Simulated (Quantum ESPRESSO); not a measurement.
# Carriers in MgO, part 4 of 5

How do electrons and holes move in MgO? Find the band edges, their curvature and the transport coefficients against doping.

Quantum ESPRESSO 7.5; DFT PBEsol, scalar-relativistic, plane waves, PseudoDojo stringent norm-conserving pseudopotentials.

So far, gap on the ground-state mesh (eV): step 2 (a first look on a coarse mesh) 2.93; step 3 (relaxation) 3.15. The relaxed cell has a = 2.909, c = 2.657 Å (conventional setting).

### Step 5. Band mesh and path

Transport needs the bands over the whole zone. They are solved at fixed density on 18×18×16 points, with empty bands.

Input file nscf.in:

```
&control
  verbosity = 'high'
   calculation = 'nscf'
   prefix = 'x'
   outdir = './tmp'
   pseudo_dir = './pseudo'
/
&system
  nbnd = 16
   ibrav = 0
   nat = 2
   ntyp = 2
   ecutwfc = 92.0
   occupations = 'fixed'
/
&electrons
  diago_full_acc = .true.
  diago_thr_init = 1.0d-9
   conv_thr = 1.0d-12
   mixing_beta = 0.7
   electron_maxstep = 100
/
ATOMIC_SPECIES
 Mg     24.3050  Mg.upf
 O      15.9990  O.upf
CELL_PARAMETERS angstrom
     2.909391912    0.000000000    0.000000000
    -1.454695956    2.519607305    0.000000000
     0.000000000    0.000000000    2.657496193
ATOMIC_POSITIONS crystal
 Mg     0.000000000   0.000000000   0.000000000
 O      0.333333333   0.666666667   0.500000000
K_POINTS automatic
 18 18 16 0 0 0
```

Launch:

```
$ OMP_NUM_THREADS=1 mpirun -n 4 pw.x -nk 4 -in nscf.in > nscf.out
```

Output:

```text
[banner, memory and clock lines left out]
Program PWSCF v.7.5

     Atomic positions and unit cell read from directory:
     ./tmp/x.save/

     Message from routine setup:
     using ibrav=0 with symmetry is DISCOURAGED, use correct ibrav instead

     G-vector sticks info

     bravais-lattice index     =            0
     lattice parameter (alat)  =       5.4980  a.u.
     unit-cell volume          =     131.4632 (a.u.)^3
     number of atoms/cell      =            2
     number of atomic types    =            2
     number of electrons       =        16.00
     number of Kohn-Sham states=           16
     kinetic-energy cutoff     =      92.0000  Ry
     charge density cutoff     =     368.0000  Ry
     Exchange-correlation= PBESOL
                           (   1   4  10   8   0   0   0)

     celldm(1)=   5.497954  celldm(2)=   0.000000  celldm(3)=   0.000000
     celldm(4)=   0.000000  celldm(5)=   0.000000  celldm(6)=   0.000000

     crystal axes: (cart. coord. in units of alat)
               a(1) = (   1.000000   0.000000   0.000000 )
               a(2) = (  -0.500000   0.866025   0.000000 )
               a(3) = (   0.000000   0.000000   0.913420 )

     reciprocal axes: (cart. coord. in units 2 pi/alat)
               b(1) = (  1.000000  0.577350 -0.000000 )
               b(2) = (  0.000000  1.154701  0.000000 )
               b(3) = (  0.000000 -0.000000  1.094787 )

     PseudoPot. # 1 for Mg read from file:
     ./pseudo/Mg.upf
     Pseudo is Norm-conserving, Zval = 10.0
     Using radial grid of 1510 points,  4 beta functions with:
                l(1) =   0
                l(2) =   0
                l(3) =   1
                l(4) =   1

     PseudoPot. # 2 for O  read from file:
     ./pseudo/O.upf
     Pseudo is Norm-conserving + core correction, Zval =  6.0
     Using radial grid of  936 points,  5 beta functions with:
                l(1) =   0
                l(2) =   0
                l(3) =   1
                l(4) =   1
                l(5) =   2

     atomic species   valence    mass     pseudopotential
     Mg               10.00    24.30500     Mg( 1.00)
     O                 6.00    15.99900     O ( 1.00)

     12 Sym. Ops. (no inversion) found

   Cartesian axes

     site n.     atom                  positions (alat units)
         1        Mg     tau(   1) = (   0.0000000   0.0000000   0.0000000  )
         2        O      tau(   2) = (  -0.0000000   0.5773503   0.4567099  )

   Crystallographic axes

     site n.     atom                  positions (cryst. coord.)
         1        Mg     tau(   1) = (  0.0000000  0.0000000  0.0000000  )
         2        O      tau(   2) = (  0.3333333  0.6666667  0.5000000  )

     number of k points=   333
                       cart. coord. in units 2pi/alat
        k(    1) = (   0.0000000   0.0000000   0.0000000), wk =   0.0003858
        k(    2) = (   0.0000000   0.0000000   0.0684242), wk =   0.0007716
        k(    3) = (   0.0000000   0.0000000   0.1368484), wk =   0.0007716
        k(    4) = (   0.0000000   0.0000000   0.2052725), wk =   0.0007716
        k(    5) = (   0.0000000   0.0000000   0.2736967), wk =   0.0007716
        k(    6) = (   0.0000000   0.0000000   0.3421209), wk =   0.0007716
        [...]

                       cryst. coord.
        k(    1) = (   0.0000000   0.0000000   0.0000000), wk =   0.0003858
        k(    2) = (   0.0000000   0.0000000   0.0625000), wk =   0.0007716
        k(    3) = (   0.0000000   0.0000000   0.1250000), wk =   0.0007716
        k(    4) = (   0.0000000   0.0000000   0.1875000), wk =   0.0007716
        k(    5) = (   0.0000000   0.0000000   0.2500000), wk =   0.0007716
        k(    6) = (   0.0000000   0.0000000   0.3125000), wk =   0.0007716
        [...]

     Dense  grid:    15607 G-vectors     FFT dimensions: (  36,  36,  32)

     Dynamical RAM for                 wfc:       0.48 MB

     Dynamical RAM for     wfc (w. buffer):       0.48 MB

     Dynamical RAM for           str. fact:       0.48 MB

     Dynamical RAM for           local pot:       0.00 MB

     Dynamical RAM for          nlocal pot:       0.63 MB

     Dynamical RAM for                qrad:       2.20 MB

     Dynamical RAM for          rho,v,vnew:       1.66 MB

     Dynamical RAM for           G-vectors:       1.01 MB

     Dynamical RAM for          h,s,v(r/c):       0.05 MB

     Dynamical RAM for          <psi|beta>:       0.01 MB

     Dynamical RAM for                 psi:       0.96 MB

     Dynamical RAM for                hpsi:       0.96 MB

     Dynamical RAM for      wfcinit/wfcrot:       0.96 MB

     The potential is recalculated from file :
     ./tmp/x.save/charge-density

     Starting wfcs are    9 randomized atomic wfcs +    7 random wfcs

     Band Structure Calculation
     Davidson diagonalization with overlap

     Computing kpt #:     1  of    84 on this pool

     Computing kpt #:     2  of    84 on this pool

     Computing kpt #:     3  of    84 on this pool

     Computing kpt #:     4  of    84 on this pool

     Computing kpt #:     5  of    84 on this pool

     Computing kpt #:     6  of    84 on this pool

     Computing kpt #:     7  of    84 on this pool

     Computing kpt #:     8  of    84 on this pool

     Computing kpt #:     9  of    84 on this pool

     Computing kpt #:    10  of    84 on this pool

     Computing kpt #:    11  of    84 on this pool

     Computing kpt #:    12  of    84 on this pool

     Computing kpt #:    13  of    84 on this pool

     Computing kpt #:    14  of    84 on this pool

     Computing kpt #:    15  of    84 on this pool

     Computing kpt #:    16  of    84 on this pool

[...]
Computing kpt #:    77  of    84 on this pool

     Computing kpt #:    78  of    84 on this pool

     Computing kpt #:    79  of    84 on this pool

     Computing kpt #:    80  of    84 on this pool

     Computing kpt #:    81  of    84 on this pool

     Computing kpt #:    82  of    84 on this pool

     Computing kpt #:    83  of    84 on this pool

     Computing kpt #:    84  of    84 on this pool

     ethr =  1.00E-09,  avg # of iterations = 21.1

     End of band structure calculation

          k = 0.0000 0.0000 0.0000 (  1977 PWs)   bands (ev):

   -64.8389 -31.7905 -31.7905 -31.7253  -9.3973   7.4592   7.4592   7.6483
    11.2184  19.9774  23.8268  23.8268  28.0799  29.2428  31.0132  31.0132

          k = 0.0000 0.0000 0.0684 (  2007 PWs)   bands (ev):

   -64.8384 -31.7901 -31.7901 -31.7304  -9.3591   7.3148   7.4778   7.4778
    11.4782  20.0291  23.8786  23.8786  28.1881  29.2527  30.7572  30.7572

          k = 0.0000 0.0000 0.1368 (  2013 PWs)   bands (ev):

   -64.8370 -31.7888 -31.7888 -31.7446  -9.2480   6.5305   7.5311   7.5311
    12.0683  20.1191  24.0329  24.0329  28.4889  29.3729  30.1044  30.1044

          k = 0.0000 0.0000 0.2053 (  1989 PWs)   bands (ev):

   -64.8350 -31.7868 -31.7868 -31.7659  -9.0749   5.5844   7.6123   7.6123
    12.7702  20.0961  24.2855  24.2855  28.8758  29.2719  29.2719  29.8546

     [... levels at further points cut ...]
          k = 0.3333 0.5774-0.5474 (  1974 PWs)   bands (ev):

   -64.8177 -31.8338 -31.8304 -31.8257  -7.3684   4.4494   5.4964   5.4976
    14.3638  18.8003  21.7037  22.9080  25.0663  28.9433  34.4932  36.9234

     highest occupied, lowest unoccupied level (ev):     8.0660   11.2184

     XML data file, pseudopotentials, collected wavefunctions
```

Wall time 18 s (4 MPI ranks of Arm Neoverse V1, shared host); peak memory 0.08 GiB; 72 s of CPU time.

Numbers from this step:

- gap on the band mesh: 3.152 eV

### Step 6. Bands along a path

The levels are followed along a path through the zone.

A path through the symmetry points, for the eye.

bands.in, as its differences from nscf.in of step 5:

```diff
@@ -2,3 +2,3 @@
   verbosity = 'high'
-   calculation = 'nscf'
+   calculation = 'bands'
    prefix = 'x'
@@ -32,3 +32,12 @@
  O      0.333333333   0.666666667   0.500000000
-K_POINTS automatic
- 18 18 16 0 0 0
+K_POINTS crystal
+ 75
+   0.000000000  0.000000000  0.000000000 1
+   0.062500000  0.000000000  0.000000000 1
+   0.125000000  0.000000000  0.000000000 1
+   0.187500000  0.000000000  0.000000000 1
+   0.250000000  0.000000000  0.000000000 1
+   0.312500000  0.000000000  0.000000000 1
+   0.375000000  0.000000000  0.000000000 1
+   0.437500000  0.000000000  0.000000000 1
+      [... 67 more points cut here ...]
```

Launch:

```
$ OMP_NUM_THREADS=1 mpirun -n 4 pw.x -nk 4 -in bands.in > bands.out
```

Output:

```text
[banner, memory and clock lines left out]
Program PWSCF v.7.5

     Atomic positions and unit cell read from directory:
     ./tmp/x.save/

     Message from routine setup:
     using ibrav=0 with symmetry is DISCOURAGED, use correct ibrav instead

     G-vector sticks info

     bravais-lattice index     =            0
     lattice parameter (alat)  =       5.4980  a.u.
     unit-cell volume          =     131.4632 (a.u.)^3
     number of atoms/cell      =            2
     number of atomic types    =            2
     number of electrons       =        16.00
     number of Kohn-Sham states=           16
     kinetic-energy cutoff     =      92.0000  Ry
     charge density cutoff     =     368.0000  Ry
     Exchange-correlation= PBESOL
                           (   1   4  10   8   0   0   0)

     celldm(1)=   5.497954  celldm(2)=   0.000000  celldm(3)=   0.000000
     celldm(4)=   0.000000  celldm(5)=   0.000000  celldm(6)=   0.000000

     crystal axes: (cart. coord. in units of alat)
               a(1) = (   1.000000   0.000000   0.000000 )
               a(2) = (  -0.500000   0.866025   0.000000 )
               a(3) = (   0.000000   0.000000   0.913420 )

     reciprocal axes: (cart. coord. in units 2 pi/alat)
               b(1) = (  1.000000  0.577350 -0.000000 )
               b(2) = (  0.000000  1.154701  0.000000 )
               b(3) = (  0.000000 -0.000000  1.094787 )

     PseudoPot. # 1 for Mg read from file:
     ./pseudo/Mg.upf
     Pseudo is Norm-conserving, Zval = 10.0
     Using radial grid of 1510 points,  4 beta functions with:
                l(1) =   0
                l(2) =   0
                l(3) =   1
                l(4) =   1

     PseudoPot. # 2 for O  read from file:
     ./pseudo/O.upf
     Pseudo is Norm-conserving + core correction, Zval =  6.0
     Using radial grid of  936 points,  5 beta functions with:
                l(1) =   0
                l(2) =   0
                l(3) =   1
                l(4) =   1
                l(5) =   2

     atomic species   valence    mass     pseudopotential
     Mg               10.00    24.30500     Mg( 1.00)
     O                 6.00    15.99900     O ( 1.00)

     12 Sym. Ops. (no inversion) found

   Cartesian axes

     site n.     atom                  positions (alat units)
         1        Mg     tau(   1) = (   0.0000000   0.0000000   0.0000000  )
         2        O      tau(   2) = (  -0.0000000   0.5773503   0.4567099  )

   Crystallographic axes

     site n.     atom                  positions (cryst. coord.)
         1        Mg     tau(   1) = (  0.0000000  0.0000000  0.0000000  )
         2        O      tau(   2) = (  0.3333333  0.6666667  0.5000000  )

     number of k points=    75
                       cart. coord. in units 2pi/alat
        k(    1) = (   0.0000000   0.0000000   0.0000000), wk =   0.0266667
        k(    2) = (   0.0625000   0.0360844   0.0000000), wk =   0.0266667
        k(    3) = (   0.1250000   0.0721688   0.0000000), wk =   0.0266667
        k(    4) = (   0.1875000   0.1082532   0.0000000), wk =   0.0266667
        k(    5) = (   0.2500000   0.1443376   0.0000000), wk =   0.0266667
        k(    6) = (   0.3125000   0.1804220   0.0000000), wk =   0.0266667
        [...]

                       cryst. coord.
        k(    1) = (   0.0000000   0.0000000   0.0000000), wk =   0.0266667
        k(    2) = (   0.0625000   0.0000000   0.0000000), wk =   0.0266667
        k(    3) = (   0.1250000   0.0000000   0.0000000), wk =   0.0266667
        k(    4) = (   0.1875000   0.0000000   0.0000000), wk =   0.0266667
        k(    5) = (   0.2500000   0.0000000   0.0000000), wk =   0.0266667
        k(    6) = (   0.3125000   0.0000000   0.0000000), wk =   0.0266667
        [...]

     Dense  grid:    15607 G-vectors     FFT dimensions: (  36,  36,  32)

     Dynamical RAM for                 wfc:       0.48 MB

     Dynamical RAM for     wfc (w. buffer):       0.48 MB

     Dynamical RAM for           str. fact:       0.48 MB

     Dynamical RAM for           local pot:       0.00 MB

     Dynamical RAM for          nlocal pot:       0.63 MB

     Dynamical RAM for                qrad:       2.20 MB

     Dynamical RAM for          rho,v,vnew:       1.66 MB

     Dynamical RAM for           G-vectors:       1.01 MB

     Dynamical RAM for          h,s,v(r/c):       0.05 MB

     Dynamical RAM for          <psi|beta>:       0.01 MB

     Dynamical RAM for                 psi:       0.96 MB

     Dynamical RAM for                hpsi:       0.96 MB

     Dynamical RAM for      wfcinit/wfcrot:       0.96 MB

     The potential is recalculated from file :
     ./tmp/x.save/charge-density

     Starting wfcs are    9 randomized atomic wfcs +    7 random wfcs

     Band Structure Calculation
     Davidson diagonalization with overlap

     Computing kpt #:     1  of    19 on this pool

     Computing kpt #:     2  of    19 on this pool

     Computing kpt #:     3  of    19 on this pool

     Computing kpt #:     4  of    19 on this pool

     Computing kpt #:     5  of    19 on this pool

     Computing kpt #:     6  of    19 on this pool

     Computing kpt #:     7  of    19 on this pool

     Computing kpt #:     8  of    19 on this pool

     Computing kpt #:     9  of    19 on this pool

     Computing kpt #:    10  of    19 on this pool

     Computing kpt #:    11  of    19 on this pool

     Computing kpt #:    12  of    19 on this pool

     Computing kpt #:    13  of    19 on this pool

     Computing kpt #:    14  of    19 on this pool

     Computing kpt #:    15  of    19 on this pool

     Computing kpt #:    16  of    19 on this pool

     Computing kpt #:    17  of    19 on this pool

     Computing kpt #:    18  of    19 on this pool

     Computing kpt #:    19  of    19 on this pool

     ethr =  1.00E-09,  avg # of iterations = 19.7

     End of band structure calculation

          k = 0.0000 0.0000 0.0000 (  1977 PWs)   bands (ev):

   -64.8389 -31.7905 -31.7905 -31.7253  -9.3973   7.4592   7.4592   7.6483
    11.2184  19.9774  23.8268  23.8268  28.0799  29.2428  31.0132  31.0132

          k = 0.0625 0.0361 0.0000 (  1991 PWs)   bands (ev):

   -64.8386 -31.7936 -31.7912 -31.7250  -9.3594   7.1665   7.4281   7.6615
    11.4924  20.0032  23.3237  23.9349  28.7251  29.1705  31.0134  31.0748

          k = 0.1250 0.0722 0.0000 (  1993 PWs)   bands (ev):

   -64.8377 -31.8024 -31.7932 -31.7240  -9.2494   6.4780   7.3410   7.6992
    12.1262  19.9902  22.4873  24.2383  28.9602  29.5198  31.2751  31.6021

          k = 0.1875 0.1083 0.0000 (  1981 PWs)   bands (ev):

   -64.8364 -31.8156 -31.7962 -31.7225  -9.0791   5.6520   7.2145   7.7566
    12.8653  19.7122  22.0262  24.6767  28.6341  29.4391  31.6592  33.3585

     [... levels at further points cut ...]
          k = 0.3333 0.5774 0.0000 (  1968 PWs)   bands (ev):

   -64.8298 -31.8502 -31.8421 -31.7149  -8.1068   4.2588   4.2707   8.0660
    16.5778  19.6269  19.8073  27.7421  28.1131  29.5552  29.5651  31.5834

     XML data file, pseudopotentials, collected wavefunctions
```

Elapsed: 4.6 s, on 4 MPI ranks; peak memory 0.08 GiB.

The electronic bands at the labelled points (eV, zero at the Fermi or highest occupied level of the dense run; v1 is the highest filled band, c1 the lowest empty one):

```tsv
point	v3	v2	v1	c1
Γ	-0.61	-0.61	-0.42	3.15
M	-5.04	-1.34	-0.05	6.64
K	-3.81	-3.79	0.00	8.51
Γ	-0.61	-0.61	-0.42	3.15
A	-5.52	-0.09	-0.09	8.43
L	-3.83	-3.47	-0.85	5.80
H	-3.62	-2.57	-2.57	6.30
A	-5.52	-0.09	-0.09	8.43
jump to L	-3.83	-3.47	-0.85	5.80
M	-5.04	-1.34	-0.05	6.64
jump to H	-3.62	-2.57	-2.57	6.30
K	-3.81	-3.79	0.00	8.51
```

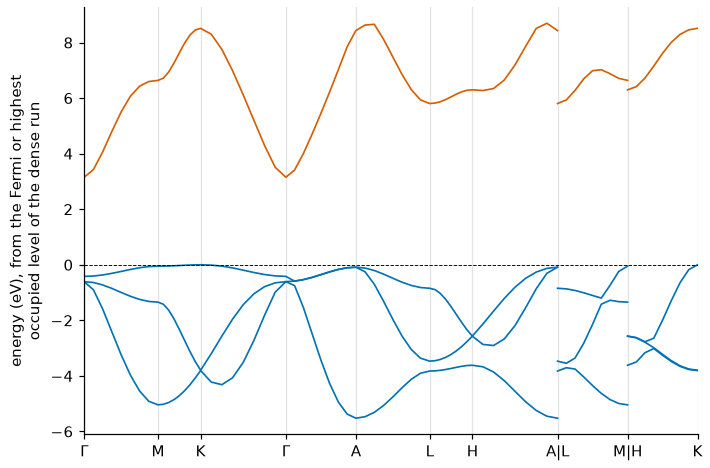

Electronic bands along the path; lines of filled and empty bands in two colours.

The path shows an indirect gap of 3.15 eV (valence top at K, conduction bottom at Γ). The least direct gap is 3.57 eV.

[end of part 4 of 5]

[Launcher and loader lines and one remark on files are left out of these logs.]

[Logs are printed without paths, hosts, clocks, repeated set-up lines and the standing remarks that a program may print on its own settings, such as how far it seeks lower states.]

[Hosts, paths, dates, database ids (printed as entryN), source tags and the programs' standing remarks are cut or masked in the printed files.]
